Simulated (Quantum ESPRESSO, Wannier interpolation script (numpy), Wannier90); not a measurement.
# Strain and the Hall conductivities of NbN, part 2 of 2

How sensitive is the Hall response of NbN to the lattice?

Quantum ESPRESSO and Wannier90; PBE, plane waves, spinors with spin–orbit coupling; Wannier interpolation.

So far. Step 6 (Interpolation on dense meshes): On the meshes from coarse to fine the spin Hall component z:xy at 300 K reads -138, -165 and -156 (hbar/e) S/cm. The last step changes it by about 5 %. Step 7 (Self-consistent run, Quantum ESPRESSO): The run, held to time reversal, converged; its Fermi energy lies at 20.85 eV on this program's zero.

### 9. Interpolation on dense meshes

Level of this step: Wannier interpolation of PBE plane-wave DFT on spinors with spin-orbit coupling, PseudoDojo norm-conserving fully relativistic potentials; rigid bands, intrinsic parts (Wannier interpolation script (numpy)).

The same sums are made on Wannier90's model.

Input file berry.in:

```
seed = w
model = wannier90
reduce_mesh = true
fermi_energy = 20.85337
temperature = 300
threads = 4
electrons = 10
meshes = 30 30 30  65 65 65  100 100 100
outer_window = 3.02 44.13
frozen_window = 3.02 23.85
broadening = 0.2
```

Launch:

```
python berry.py berry.in
```

Log:

```text
Wannier interpolation of Berry-phase quantities

 bands 32, functions 20, k-points 125 (5 5 5), neighbours 12
 states in the outer window: 24 to 30; frozen: 14 to 18
 subspace: Omega_I = 19.8711 A^2 [...]; least singular value of the projections 1.78e-01; [...]; share on the trial orbitals 0.9849
 total spread 23.3725 A^2
   n      centre (A)                     spread (A^2)
   1    2.2398    2.2398    2.1067     2.6368
   2    2.2398    2.2398    2.1067     2.6368
   3    2.2398    2.2398    2.1067     0.9208
   4    2.2398    2.2398    2.1067     0.9208
   5    2.2398    2.2398    2.1067     1.3561
   6    2.2398    2.2398    2.1067     1.3561
[...]
sums are averaged over 32 operations of the point group (16 with time reversal)
 Fermi level of the model for 10 electrons at 300 K: 20.8913 eV (+38 meV from the typed one)
 model ready after 3 s

 anomalous Hall conductivity at the Fermi level (S/cm)
   mesh            T = 0: yz          zx          xy    |  T: yz          zx          xy       seconds   points summed
   30   30   30          0.0         0.0         0.0  |         0.0         0.0         0.0       3.9     27000
   65   65   65          0.0         0.0         0.0  |         0.0         0.0         0.0       3.8     24500
  100  100  100          0.0         0.0         0.0  |         0.0         0.0         0.0      11.9     80125
 mesh 30 30 30: spin Hall z:xy x:yz y:zx    -274.7    -124.5    -150.8; orbital     317.7     706.2     328.6; Nernst   0.000   0.000   0.000
 mesh 65 65 65: spin Hall z:xy x:yz y:zx    -299.5    -135.9    -160.9; orbital     331.5     721.2     340.1; Nernst   0.000   0.000   0.000
 mesh 100 100 100: spin Hall z:xy x:yz y:zx    -277.3    -127.6    -151.5; orbital     347.7     740.0     345.6; Nernst   0.000   0.000   0.000
 largest part removed by the averaging on the shifted mesh 30 30 30 (noise of model and mesh): ahc 0, shc 39, ohc 396

 at the Fermi level, T = 300 K: states below 10.000, density of states 0.928 /eV a cell
[...]
plasma energies xx yy zz (eV):    9.612    9.612   11.027
[...]
spin Hall conductivity ((hbar/e) S/cm); rows current, columns field
   x         0.0        0.0        0.0
             0.0        0.0     -127.6
             0.0      151.5        0.0
   y         0.0        0.0      127.6
             0.0        0.0        0.0
          -151.5        0.0        0.0
   z         0.0     -277.3        0.0
           277.3        0.0        0.0
             0.0        0.0        0.0
 orbital (atom-centred) Hall conductivity ((hbar/e) S/cm); rows current, columns field
   x         0.0        0.0        0.0
             0.0        0.0      740.0
             0.0     -345.6        0.0
   y         0.0        0.0     -740.0
             0.0        0.0        0.0
           345.6        0.0        0.0
   z         0.0      347.7        0.0
          -347.7        0.0        0.0
             0.0        0.0        0.0
[...]
done after 22 s
```

The job ended after 23 s (4 threads of Intel Xeon 6975P-C (Granite Rapids), shared host; peak memory 0.22 GiB; 84 s of CPU time).

Counting electrons on the dense mesh moves the Fermi energy by +38 meV from the typed one; the mesh and smearing of the self-consistent run and the miss of the model all enter. All sums of the script use the moved value.

The model follows the run's bands within 1.5 eV of the Fermi energy to 38 meV r.m.s. and 137 meV at worst, inside the 50 and 400 meV that were set as limits.

On the meshes from coarse to fine the spin Hall component z:xy at 300 K reads -275, -300 and -277 (hbar/e) S/cm. The last step changes it by about 8 %.

### 10. The other members

The remaining members follow the same steps, on meshes that follow the cell. Their meshes and the values on the three meshes of the zone sum are listed; a run whose values don't stand shows the reason.

| run | SCF mesh | Wannier mesh | finest sum | spin Hall value on the three meshes |
| --- | --- | --- | --- | --- |
| axial strain -0.030 | 8×8×8 | 5×5×5 | 100×100×100 | -240, -240, -231 |
| axial strain -0.020 | 8×8×8 | 5×5×5 | 100×100×100 | -221, -190, -202 |
| axial strain -0.010 | 8×8×8 | 5×5×5 | 100×100×100 | -186, -204, -189 |
| axial strain +0.010 | 8×8×8 | 5×5×5 | 100×100×100 | the model missed its limits |
| axial strain +0.020 | 8×8×8 | 5×5×5 | 100×100×100 | -121, -88, -114 |
| axial strain +0.030 | 8×8×8 | 5×5×5 | 100×100×100 | -135, -126, -134 |
| axial strain +0.040 | 8×8×8 | 5×5×5 | 100×100×100 | the model missed its limits |

### 11. Trends

| run | spin Hall conductivity ((hbar/e) S/cm) | miss along the path near the Fermi energy, r.m.s. (eV) |
| --- | --- | --- |
| unstrained | -156 | 0.0467 |
| axial strain -0.040 | -277 | 0.038 |
| axial strain -0.030 | -231 | 0.0393 |
| axial strain -0.020 | -202 | 0.0382 |
| axial strain -0.010 | -189 | 0.0405 |
| axial strain +0.020 | -114 | 0.0483 |
| axial strain +0.030 | -134 | 0.049 |

The runs together, line z:xy. The spin Hall conductivity, z:xy by shift of the Fermi energy, zero at the neutral filling; values in (hbar/e) S/cm:

| shift of the Fermi energy (eV) | unstrained | axial strain -0.040 | axial strain -0.030 | axial strain -0.020 | axial strain -0.010 | axial strain +0.020 |
| --- | --- | --- | --- | --- | --- | --- |
| -1.5 | 32.8 | -51.2 | -38 | -21.1 | -4.8 | 26 |
| -1.0 | -52.6 | -102 | -92.6 | -78.1 | -68.8 | -64.8 |
| -0.5 | -102 | -172 | -155 | -147 | -142 | -90.8 |
| 0.0 | -156 | -277 | -231 | -202 | -189 | -114 |
| 0.5 | -256 | -422 | -403 | -362 | -309 | -128 |
| 1.0 | -344 | -277 | -260 | -265 | -268 | -376 |
| 1.5 | -366 | -292 | -312 | -322 | -326 | -355 |

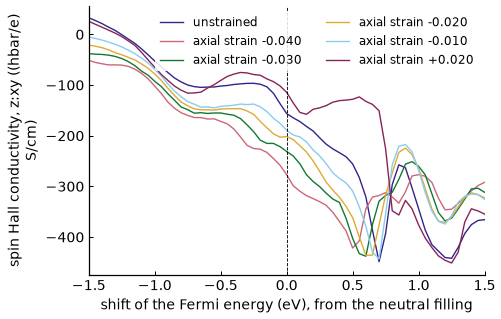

Spin Hall conductivity, z:xy against shift of the Fermi energy.

The three components z:xy, x:yz and y:zx, in (ħ/e) S/cm:

| run | z:xy | x:yz | y:zx |
| --- | --- | --- | --- |
| unstrained | -156 | -156 | -156 |
| axial strain -0.040 | -277 | -128 | -152 |
| axial strain -0.030 | -231 | -132 | -150 |
| axial strain -0.020 | -202 | -134 | -140 |
| axial strain -0.010 | -189 | -119 | -146 |
| axial strain +0.020 | -114 | -207 | -158 |
| axial strain +0.030 | -134 | -212 | -163 |

### 12. A law for the trend

If no state crosses the Fermi energy abruptly, the value should move smoothly with the strain ε, and a parabola σ = c0 + c1 ε + c2 ε² should hold the slope and its change. Runs flagged as in doubt, or whose last mesh step exceeds 10 %, are not used. The run “axial strain -0.030” is left out of the fit.

| ε | computed ((hbar/e) S/cm) | fit | residual |
| --- | --- | --- | --- |
| -0.040 | -277 | -277 | 0 |
| -0.020 | -202 | -203 | 1 |
| 0.000 | -156 | -155 | -1 |
| 0.030 | -134 | -134 | 0 |

Least squares gives c0 = -155.4, c1 = 1705 and c2 = -33240 (hbar/e) S/cm, with an r.m.s. residual of 0.52. At ε = -0.030 the fit gives (-155.4) + (1705) × (-0.030) + (-33240) × (-0.030)² = -236, and the run left out has -231.

### 13. Outcome

| Quantity | Value |
| --- | --- |
| spin Hall conductivity z:xy, unstrained | -156 (hbar/e) S/cm |
| spin Hall conductivity z:xy, axial strain -0.040 | -277 (hbar/e) S/cm |
| spin Hall conductivity z:xy, axial strain -0.030 | -231 (hbar/e) S/cm |
| spin Hall conductivity z:xy, axial strain -0.020 | -202 (hbar/e) S/cm |
| spin Hall conductivity z:xy, axial strain -0.010 | -189 (hbar/e) S/cm, in doubt |
| spin Hall conductivity z:xy, axial strain +0.020 | -114 (hbar/e) S/cm, in doubt |
| spin Hall conductivity z:xy, axial strain +0.030 | -134 (hbar/e) S/cm |

What this shows: The component that moves most, z:xy, spans -277 to -114 (ħ/e) S/cm over the 7 runs whose values stand. Atoms moved with the cell and were not relaxed. The fit misses the run left out by 5 (hbar/e) S/cm, against a spread of 143 over the series. All runs share the errors of the recipe, which such a test can't show. In doubt for axial strain -0.010: the spin Hall value (not converged in the mesh). In doubt for axial strain +0.020: the spin Hall value (not converged in the mesh). Axial strain changes the main axis by the stated share at fixed volume. Only the intrinsic part is computed; wherever there are carriers, scattering adds side-jump and skew parts of either sign.

[Logs and program files are shortened in this print: banners, set-up blocks, solver, clock and traceback lines can be left out without a mark of their own.]

[Logs are printed without paths, hosts, clocks, repeated set-up lines and the standing remarks that a program may print on its own settings, such as how far it seeks lower states.]

[Hosts, paths, dates, database ids (printed as entryN), source tags and the programs' standing remarks are cut or masked in the printed files.]

[Where a cell is said to come from a database of computed structures, the database is the Materials Project.]

[Lattice constants of own cells that a recipe calls measured were typed without a cited source.]

[This study's Quantum ESPRESSO runs used version 7.5.]
